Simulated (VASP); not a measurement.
# FeCo2NiTe4 under several levels and settings, part 4 of 7

Several runs on FeCo2NiTe4, each with its own level, job or cell. The cell is invented: it takes the structure of a Materials Project entry for CoNiTe2 (space group 164 there), with some of its atoms replaced by other elements, volume scaled by an estimate. It may not be a known or stable phase.

VASP 6.6.1, plane waves and PAW; the level of theory is named at each step.

Still holding for the runs below: The magnetic state follows from one typed start and may not be the lowest. The k-mesh is coarse for a metal.

So far, pressure (GPa): step 2 (rough relaxation of the start cell) 0.0154; step 3 (reference run) 0.0438.

**4. Density, ELF and potential (PBEsol + D3 + U, atoms displaced) (continued)**

Level of this step: PBEsol with D3, DFT+U (Co d 4 eV, Fe d 5.3 eV, Ni d 6 eV), spin-polarised from a ferromagnetic start; plane waves and PAW (Te, Ni, Co, Fe); invented cell (VASP).

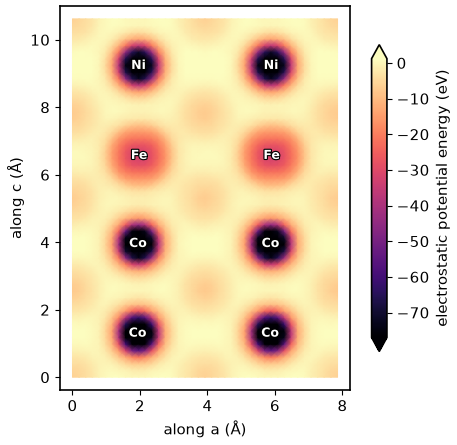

Electrostatic potential energy in the ac plane at fractional y = 0.002, with atoms of Ni and Co and Fe within 0.2 Å of it. With pseudopotentials it is smooth inside the atoms' cores, unlike the true potential. The map starts off the cell's origin, so that atoms lie inside it.

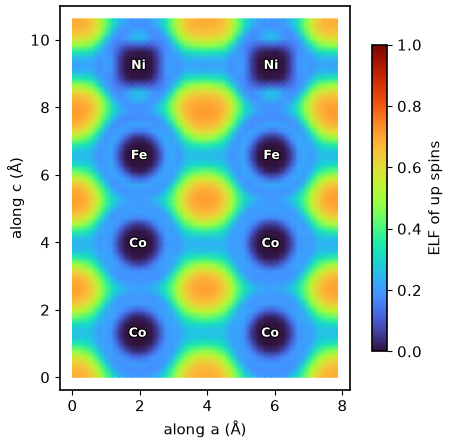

ELF of up spins in the ac plane at fractional y = 0.002, with atoms of Ni and Co and Fe within 0.2 Å of it. It is the smooth field of the valence electrons, not physical close to the nuclei. The map starts off the cell's origin, so that atoms lie inside it.

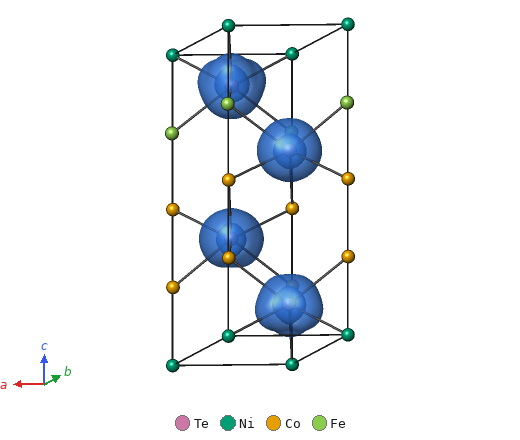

Surface of ELF of up spins = 0.77. Bonds to atoms that aren't drawn are left out.

In this run the pressure is 5.78 GPa, with stress components up to 7.25 GPa and forces up to 1.891 eV/Å, so either the cell is not fully relaxed at these settings or the loop stopped before the stress settled.

**5. Relaxing cell and atoms (optB86b-vdW, through ASE)**

This step: optB86b-vdW, spin-polarised from a ferromagnetic start; plane waves and PAW (Te, Ni_pv, Co, Fe_pv); invented cell (VASP 6.6.1).

Properties are meant for the cell that this level of theory prefers, so cell and atoms are relaxed first (ISIF = 3) until forces and stress are small; EDIFFG sets the threshold. optB86b-vdW pairs nonlocal correlation with a less repulsive exchange of B86b form. LUSE_VDW switches on a nonlocal correlation term for dispersion.

run.py

```python
import numpy as np
from ase.calculators.vasp import Vasp
from ase.io import read

atoms = read('FeCo2NiTe4.cif')

calc = Vasp(
    pp='PBE',
    prec='Accurate',
    encut=480,
    ediff=1e-06,
    nelm=100,
    ismear=-1,
    sigma=0.02,
    lreal=False,
    algo='Normal',
    gga='MK',
    aggac=0.0,
    luse_vdw=True,
    param1=0.1234,
    param2=1.0,
    lasph=True,
    nbands=48,
    ispin=2,
    lmaxmix=4,
    lorbit=11,
    lwave=False,
    lcharg=False,
    kpar=4,
    ibrion=2,
    nsw=60,
    isif=3,
    ediffg=-0.01,
    pp_version='64',
    setups={'Te': '', 'Ni': '_pv', 'Co': '', 'Fe': '_pv'},
    kpts=(6, 6, 2),
    gamma=True,
    txt='vasp.out',
    magmom=[0.0, 0.0, 0.0, 0.0, 0.5, 0.91, 1.47, 1.99],
)
atoms.calc = calc

print("energy (eV):", round(atoms.get_potential_energy(), 6))
print("Fermi level (eV):", round(calc.get_fermi_level(), 4))
print("forces (eV/A):")
print(np.round(atoms.get_forces(), 4))
print("stress (GPa, Voigt, tension positive):", np.round(atoms.get_stress() * 160.21766, 3))
print("magnetic moment (muB):", round(atoms.get_magnetic_moment(), 3))
print("cell (A, degrees):", np.round(atoms.cell.cellpar(), 4))
print("volume (A^3):", round(atoms.get_volume(), 4))
print("positions:")
print(np.round(atoms.get_scaled_positions(), 5))
```

FeCo2NiTe4.cif

```cif
data_FeCo2NiTe4
_cell_length_a 3.92736090
_cell_length_b 3.92736080
_cell_length_c 10.61950360
_cell_angle_alpha 90.00000000
_cell_angle_beta 90.00000000
_cell_angle_gamma 120.00000085
_space_group_name_H-M_alt 'P1'
_space_group_name_Hall 'P 1'
_space_group_IT_number 1
loop_
_space_group_symop_operation_xyz
'x,y,z'
loop_
_atom_site_label
_atom_site_type_symbol
_atom_site_symmetry_multiplicity
_atom_site_Wyckoff_symbol
_atom_site_fract_x
_atom_site_fract_y
_atom_site_fract_z
_atom_site_occupancy
Te1 Te 1 a 0.3333333300 0.6666666700 0.6259091819 1
Te2 Te 1 a 0.3333333300 0.6666666700 0.1314337934 1
Te3 Te 1 a 0.6666666700 0.3333333300 0.8672383272 1
Te4 Te 1 a 0.6666666700 0.3333333300 0.3752401622 1
Ni1 Ni 1 a 0.0000000000 0.0000000000 0.9994040350 1
Co1 Co 1 a 0.0000000000 0.0000000000 0.2519493390 1
Co2 Co 1 a 0.0000000000 0.0000000000 0.5008273279 1
Fe1 Fe 1 a 0.0000000000 0.0000000000 0.7479978333 1
```

Potentials, in the order of the species: Te, Ni_pv, Co and Fe_pv (PBE family, release 64).

The run is started by

```
$ export ASE_VASP_COMMAND="mpirun -np 4 vasp_std"
$ python run.py
```

Log:

```text
energy (eV): -21.659088
Fermi level (eV): 10.2767
forces (eV/A):
[[-0.     -0.      0.0011]
 [-0.     -0.      0.0021]
 [ 0.      0.     -0.0065]
 [-0.     -0.      0.0031]
 [ 0.      0.     -0.0019]
 [-0.     -0.      0.0014]
 [-0.     -0.      0.002 ]
 [ 0.      0.     -0.0014]]
stress (GPa, Voigt, tension positive): [ 0.003  0.003  0.002  0.    -0.    -0.   ]
magnetic moment (muB): 0.354
cell (A, degrees): [  3.903    3.903   10.5838  90.      90.     120.    ]
volume (A^3): 139.6276
positions:
[[0.33333 0.66667 0.62549]
 [0.33333 0.66667 0.13107]
 [0.66667 0.33333 0.86743]
 [0.66667 0.33333 0.37584]
 [0.      0.      0.99941]
 [0.      0.      0.25193]
 [0.      0.      0.50101]
 [0.      0.      0.74783]]
```

Elapsed: 9.9 min, on 4 MPI ranks of Intel Xeon 6975P-C (Granite Rapids), shared host; peak memory 2.9 GiB.

The INCAR that ASE wrote:

```
AGGAC = 0.000000
ENCUT = 480.000000
PARAM1 = 0.123400
PARAM2 = 1.000000
SIGMA = 0.020000
EDIFF = 1.00e-06
EDIFFG = -1.00e-02
ALGO = Normal
GGA = MK
PREC = Accurate
IBRION = 2
ISIF = 3
ISMEAR = -1
ISPIN = 2
KPAR = 4
LMAXMIX = 4
LORBIT = 11
NBANDS = 48
NELM = 100
NSW = 60
MAGMOM = 4*0.0000 1*0.5000 1*0.9100 1*1.4700 1*1.9900
LASPH = .TRUE.
LCHARG = .FALSE.
LUSE_VDW = .TRUE.
LWAVE = .FALSE.
LREAL = .FALSE.
```

The KPOINTS that ASE wrote:

```
KPOINTS created by Atomic Simulation Environment
0
Gamma
6 6 2
0 0 0
```

VASP's own log, vasp.out:

```text
[banner, memory and clock lines left out]
running    4 mpi-ranks, on    1 nodes
 distrk:  each k-point on    1 cores,    4 groups
 distr:  one band on    1 cores,    1 groups

 POSCAR found type information on POSCAR TeNiCoFe
 POSCAR found :  4 types and       8 ions
|                                                                             |
|               ----> ADVICE to this user running VASP <----                  |
|                                                                             |
|     You have switched on vdW-DFT.                                           |
|     This routine was written and supplied by Jiri Klimes. We recommend      |
|     that you carefully read and cite the following publications:            |
|       J. Klimes, D.R. Bowler, A. Michelides                                 |
|          J. Phys.: Cond Matt. 22 022201 (2010)                              |
|       J. Klimes, D.R. Bowler, A. Michelides                                 |
|          Phys. Rev. B. 83, 195131 (2011)                                    |
|     and references therein.                                                 |
|                                                                             |

 [... a notice as in an earlier step ...]

 LDA part: xc-table for (Slater+PW92), standard interpolation
 POSCAR, INCAR and KPOINTS ok, starting setup
 FFT: planning ... GRIDC
 FFT: planning ... GRID_SOFT
 FFT: planning ... GRID
 WAVECAR not read
 entering main loop
       N       E                     dE             d eps       ncg     rms          rms(c)
DAV:   1     0.687899737348E+03    0.68790E+03   -0.33718E+04  3048   0.151E+03
DAV:   2     0.394062089743E+02   -0.64849E+03   -0.62300E+03  2696   0.430E+02
DAV:   3    -0.205477775553E+02   -0.59954E+02   -0.56433E+02  3200   0.143E+02
DAV:   4    -0.231197043101E+02   -0.25719E+01   -0.25523E+01  3064   0.285E+01
DAV:   5    -0.232161133587E+02   -0.96409E-01   -0.96373E-01  3776   0.607E+00    0.218E+01
DAV:   6    -0.269450869755E+02   -0.37290E+01   -0.37506E+01  2920   0.598E+01    0.265E+01
DAV:   7    -0.239722272497E+02    0.29729E+01   -0.25026E+01  3056   0.590E+01    0.265E+01
DAV:   8    -0.230154010575E+02    0.95683E+00   -0.43148E+01  3464   0.386E+01    0.175E+01
DAV:   9    -0.234499333872E+02   -0.43453E+00   -0.14321E+01  3664   0.346E+01    0.225E+01
DAV:  10    -0.216006998335E+02    0.18492E+01   -0.16110E+01  3560   0.313E+01    0.549E+00
DAV:  11    -0.216016591523E+02   -0.95932E-03   -0.48425E-01  3432   0.630E+00    0.308E+00
DAV:  12    -0.216129168015E+02   -0.11258E-01   -0.12717E-01  4048   0.328E+00    0.192E+00
DAV:  13    -0.217305730895E+02   -0.11766E+00   -0.50575E-01  3824   0.840E+00    0.450E+00
DAV:  14    -0.216455465008E+02    0.85027E-01   -0.30432E-01  3744   0.659E+00    0.105E+00
DAV:  15    -0.216478572007E+02   -0.23107E-02   -0.27276E-02  3808   0.152E+00    0.439E-01
DAV:  16    -0.216487614840E+02   -0.90428E-03   -0.48829E-03  3720   0.549E-01    0.241E-01
DAV:  17    -0.216492808685E+02   -0.51938E-03   -0.22612E-03  3696   0.378E-01    0.123E-01
DAV:  18    -0.216493819132E+02   -0.10104E-03   -0.36585E-04  3728   0.135E-01    0.896E-02
DAV:  19    -0.216494152547E+02   -0.33341E-04   -0.70563E-05  3672   0.638E-02    0.679E-02
DAV:  20    -0.216494732516E+02   -0.57997E-04   -0.21332E-04  4088   0.938E-02    0.452E-02
DAV:  21    -0.216495051540E+02   -0.31902E-04   -0.15933E-04  3928   0.754E-02    0.358E-02
DAV:  22    -0.216495233440E+02   -0.18190E-04   -0.10537E-04  3944   0.593E-02    0.280E-02
DAV:  23    -0.216495372911E+02   -0.13947E-04   -0.18951E-04  3928   0.837E-02    0.156E-02
DAV:  24    -0.216495391959E+02   -0.19048E-05   -0.31450E-05  3448   0.296E-02    0.587E-03
DAV:  25    -0.216495395097E+02   -0.31378E-06   -0.62613E-06  1840   0.142E-02
   1 F= -.21649540E+02 E0= -.21645694E+02  d E =-.216495E+02  mag=     0.3428
 curvature:   0.00 expect dE= 0.000E+00 dE for cont linesearch  0.000E+00
 trial: gam= 0.00000 g(F)=  0.430E-03 g(S)=  0.472E-01 ort = 0.000E+00 (trialstep = 0.100E+01)
 search vector abs. value=  0.476E-01
 bond charge predicted
       N       E                     dE             d eps       ncg     rms          rms(c)
DAV:   1    -0.235337533243E+02   -0.18842E+01   -0.18227E+01  2800   0.422E+01    0.172E+01
DAV:   2    -0.436130868054E+02   -0.20079E+02   -0.15054E+02  3640   0.137E+02    0.568E+01
DAV:   3    -0.268530829487E+02    0.16760E+02   -0.46964E+01  3376   0.766E+01    0.233E+01
DAV:   4    -0.234512879734E+02    0.34018E+01   -0.29237E+01  3392   0.531E+01    0.167E+01
DAV:   5    -0.218533449651E+02    0.15979E+01   -0.74352E+00  3496   0.241E+01    0.612E+00
DAV:   6    -0.216778024368E+02    0.17554E+00   -0.11111E+00  3880   0.103E+01    0.240E+00
DAV:   7    -0.217340870712E+02   -0.56285E-01   -0.40421E-01  3872   0.674E+00    0.373E+00
DAV:   8    -0.216778567214E+02    0.56230E-01   -0.28391E-01  3616   0.649E+00    0.204E+00
DAV:   9    -0.216598329099E+02    0.18024E-01   -0.30706E-02  3688   0.200E+00    0.128E+00
DAV:  10    -0.216571738896E+02    0.26590E-02   -0.15871E-02  3200   0.116E+00    0.112E+00
DAV:  11    -0.216558442938E+02    0.13296E-02   -0.11567E-03  3704   0.338E-01    0.916E-01
DAV:  12    -0.216534992909E+02    0.23450E-02   -0.41263E-03  3864   0.729E-01    0.431E-01
DAV:  13    -0.216533535798E+02    0.14571E-03   -0.83046E-04  3888   0.180E-01    0.199E-01
DAV:  14    -0.216533011371E+02    0.52443E-04   -0.75323E-05  3576   0.711E-02    0.123E-01
DAV:  15    -0.216532651174E+02    0.36020E-04   -0.10963E-04  3904   0.956E-02    0.431E-02
DAV:  16    -0.216532664738E+02   -0.13564E-05   -0.33124E-05  3904   0.415E-02    0.201E-02
DAV:  17    -0.216532668194E+02   -0.34558E-06   -0.36536E-06  2080   0.187E-02
   2 F= -.21653267E+02 E0= -.21649356E+02  d E =-.372731E-02  mag=     0.3551
[...]
3 F= -.21662611E+02 E0= -.21658728E+02  d E =-.130720E-01  mag=     0.3497
[...]
4 F= -.21662605E+02 E0= -.21658729E+02  d E =-.130654E-01  mag=     0.3498
[...]
5 F= -.21662884E+02 E0= -.21658994E+02  d E =-.279498E-03  mag=     0.3511
[...]
6 F= -.21662962E+02 E0= -.21659064E+02  d E =-.357231E-03  mag=     0.3529
 curvature:  -0.86 expect dE=-0.146E-04 dE for cont linesearch -0.624E-08
 trial: gam= 0.03664 g(F)=  0.890E-05 g(S)=  0.812E-05 ort =-0.175E-05 (trialstep = 0.107E+01)
 search vector abs. value=  0.175E-04
 bond charge predicted
       N       E                     dE             d eps       ncg     rms          rms(c)
DAV:   1    -0.216632522871E+02   -0.29004E-03   -0.35608E-03  2896   0.713E-01    0.202E-01
DAV:   2    -0.216671513495E+02   -0.38991E-02   -0.27270E-02  3688   0.157E+00    0.890E-01
DAV:   3    -0.216636191094E+02    0.35322E-02   -0.31110E-02  3768   0.153E+00    0.310E-01
DAV:   4    -0.216630758455E+02    0.54326E-03   -0.40540E-03  3440   0.583E-01    0.152E-01
DAV:   5    -0.216629888695E+02    0.86976E-04   -0.64750E-04  3656   0.246E-01    0.385E-02
DAV:   6    -0.216629915878E+02   -0.27183E-05   -0.11144E-04  3816   0.109E-01    0.481E-02
DAV:   7    -0.216629801673E+02    0.11421E-04   -0.96380E-05  3472   0.122E-01    0.243E-02
DAV:   8    -0.216629766566E+02    0.35108E-05   -0.11484E-05  2728   0.448E-02    0.712E-03
DAV:   9    -0.216629763572E+02    0.29932E-06   -0.11865E-06  1488   0.734E-03
   7 F= -.21662976E+02 E0= -.21659088E+02  d E =-.142444E-04  mag=     0.3542
 trial-energy change:   -0.000014  1 .order   -0.000012   -0.000018   -0.000006
 step:   1.6611(harm=  1.6611)  dis= 0.00051  next Energy=   -21.662976 (dE=-0.141E-04)
 reached required accuracy - stopping structural energy minimisation
```

From OUTCAR (step 5):

```text
   k-points           NKPTS =     14   k-points in BZ     NKDIM =     14   number of bands    NBANDS=     48

   ENCUT  =  480.0 eV  35.28 Ry    5.94 a.u.   7.02  7.02 18.97*2*pi/ulx,y,z

   NELECT =      72.0000    total number of electrons

 E-fermi :  10.2767

 spin component 1
 k-point     1 :       0.0000    0.0000    0.0000
  band No.  band energies     occupation
    ...
     30       9.3746      1.00000
     31       9.3746      1.00000
     32       9.5600      1.00000
     33       9.5600      1.00000
     34       9.5669      1.00000
     35      10.7583      0.00000
     36      11.3410      0.00000
     37      11.3410      0.00000
     38      11.5960      0.00000
     39      11.8128      0.00000
    ...

 k-point     2 :       0.1667    0.0000    0.0000
  band No.  band energies     occupation
    ...
     30       9.3248      1.00000
     31       9.5037      1.00000
     32       9.5925      1.00000
     33       9.6658      1.00000
     34       9.8220      1.00000
     35      10.4875      0.00003
     36      10.6518      0.00000
     37      10.8318      0.00000
     38      11.0185      0.00000
     39      11.2758      0.00000
    ...

Total vdW correction in eV:     12.5027980

  Total       -0.0023179     -0.0023179     -0.0015542      0.0000000     -0.0000000      0.0000000
  in kB       -0.0265966     -0.0265966     -0.0178342      0.0000000     -0.0000000      0.0000000
  external PRESSURE =      -0.0236758 kB  Pullay stress =       0.0000000 kB

 POSITION                                       TOTAL-FORCE (eV/Angst)
 -----------------------------------------------------------------------------------
     -0.00000      2.25340      6.62006        -0.000000     -0.000000      0.001130
     -0.00000      2.25340      1.38720        -0.000000     -0.000000      0.002112
      1.95151      1.12670      9.18070         0.000000      0.000000     -0.006544
      1.95151      1.12670      3.97776        -0.000000     -0.000000      0.003112
      3.90301      0.00000     10.57749         0.000000      0.000000     -0.001888
     -0.00000     -0.00000      2.66635        -0.000000     -0.000000      0.001436
     -0.00000     -0.00000      5.30263        -0.000000     -0.000000      0.002025
     -0.00000     -0.00000      7.91483         0.000000      0.000000     -0.001383
 -----------------------------------------------------------------------------------
    total drift:                                0.000002      0.000003      0.002527

  FREE ENERGIE OF THE ION-ELECTRON SYSTEM (eV)
  ---------------------------------------------------
  free  energy   TOTEN  =       -21.6629763572 eV

  energy  without entropy=      -21.6551992702  energy(sigma->0) =      -21.65908781

Total vdW correction in eV:     12.5028113

 magnetization (x)
# of ion       s       p       d       tot
------------------------------------------
    1        0.002  -0.002  -0.000  -0.001
    2        0.002   0.003  -0.000   0.005
    3        0.003   0.001  -0.000   0.004
    4        0.001  -0.000   0.000   0.001
    5       -0.000  -0.000   0.071   0.070
    6        0.000   0.001  -0.016  -0.015
    7       -0.000   0.001   0.066   0.066
    8        0.001   0.004   0.212   0.217
--------------------------------------------------
tot          0.009   0.006   0.332   0.347

[... 2 parts as in an earlier step ...]

[... 19 further parts left out ...]
```

CONTCAR:

```
Te Ni Co Fe
   1.00000000000000
     3.9030114905598734    0.0000000000032705    0.0000000000000000
    -1.9515057457319978    3.3801069885012907   -0.0000000000000000
    -0.0000000000000000   -0.0000000000000000   10.5837820592836103
  Te              Ni              Co              Fe
     4     1     2     1
Direct
     0.3333333300000021    0.6666666699999979    0.6254909667749078
     0.3333333300000021    0.6666666699999979    0.1310684571344931
     0.6666666699999979    0.3333333300000021    0.8674308478463386
     0.6666666699999979    0.3333333300000021    0.3758358377315045
     1.0000000000000000    0.0000000000000000    0.9994056483832162
     0.0000000000000000    0.0000000000000000    0.2519277626271166
     0.0000000000000000    0.0000000000000000    0.5010145493090179
     0.0000000000000000    0.0000000000000000    0.7478259300933964
```

Relaxation path:

```
step  energy less that of the first step (eV)  largest force (eV/Å)  pressure (GPa)  volume (Å³)
   1                                   0.0000                0.0640           -1.82       141.85
   2                                  -0.0037                0.0473            1.68       137.77
   3                                  -0.0131                0.0522            0.04       139.61
   4                                  -0.0131                0.0526            0.00       139.66
   5                                  -0.0133                0.0271           -0.01       139.67
   6                                  -0.0134                0.0110           -0.02       139.68
   7                                  -0.0134                0.0065            0.00       139.63
```

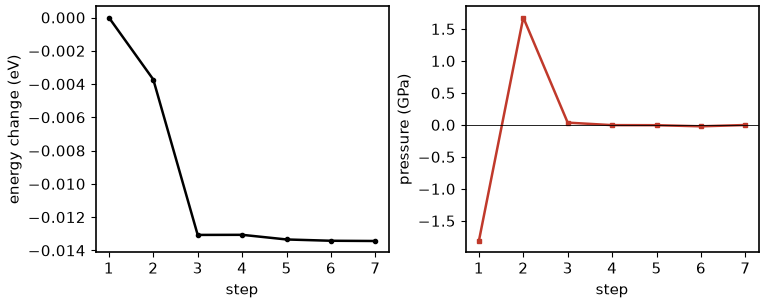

Energy and pressure along the relaxation.

```csv
"conventional cell, symmetrised",before,after,change
a (Å),3.927,3.903,-0.6 %
b (Å),3.927,3.903,-0.6 %
c (Å),10.620,10.584,-0.3 %
volume (Å³/atom),17.73,17.45,-1.6 %
```

Final coordinates:

```xyz
8
Lattice="3.9030 0.0000 0.0000 -1.9515 3.3801 0.0000 0.0000 0.0000 10.5838" Properties=species:S:1:pos:R:3 pbc="T T T"
Te    0.0000    2.2534    6.6201
Te    0.0000    2.2534    1.3872
Te    1.9515    1.1267    9.1807
Te    1.9515    1.1267    3.9778
Ni    0.0000    0.0000   10.5775
Co    0.0000    0.0000    2.6663
Co    0.0000    0.0000    5.3026
Fe    0.0000    0.0000    7.9148
```

Numbers from this step:

```yaml
electrons: 72
bands: 48
irreducible_k_points: 14
symmetry_operations: 6
free_energy_toten: -21.66 eV
energy_at_zero_smearing: -21.66 eV
fermi_energy: 10.28 eV
pressure: -0.002368 GPa
moment_of_the_cell_from_the_last_line_of_the_log: 0.3542 μB
scf_cycles_over_all_ionic_steps: 94
```

Spin moment in the PAW sphere by atom:

| atom | spin moment in the PAW sphere (μB) |
| --- | --- |
| Te1 | -0.001 |
| Te2 | 0.005 |
| Te3 | 0.004 |
| Te4 | 0.001 |
| Ni5 | 0.070 |
| Co6 | -0.015 |
| Co7 | 0.066 |
| Fe8 | 0.217 |

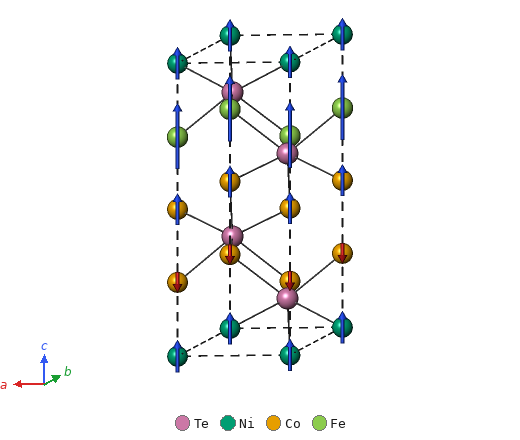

Spin moment in the PAW sphere as arrows, the longest 0.217 μB. Up and down stand for the sign. Arrows give size and sign along the axis of quantisation, drawn up and down the page. Each arrow also spans its atom, so small moments look longer than they are. The two directions have two colours. Bonds to atoms that aren't drawn are left out. Some periodic images of atoms are drawn too.

It ends with a largest force of 0.007 eV/Å and a pressure of 0.00 GPa.

(Continued in part 5 of 7.)

[Lines on the potential files, build, host, timing and source positions are cut from VASP's logs without a mark.]

[Logs are printed without paths, hosts, clocks, repeated set-up lines and the standing remarks that a program may print on its own settings, such as how far it seeks lower states.]

[Hosts, paths, dates, database ids (printed as entryN), source tags and the programs' standing remarks are cut or masked in the printed files.]

[A measured line is paired with the nearest computed mode of its activity, which favours agreement.]

[In band tables of VASP the shares of atoms and orbitals are scaled to a sum of 1 inside the atoms' spheres.]
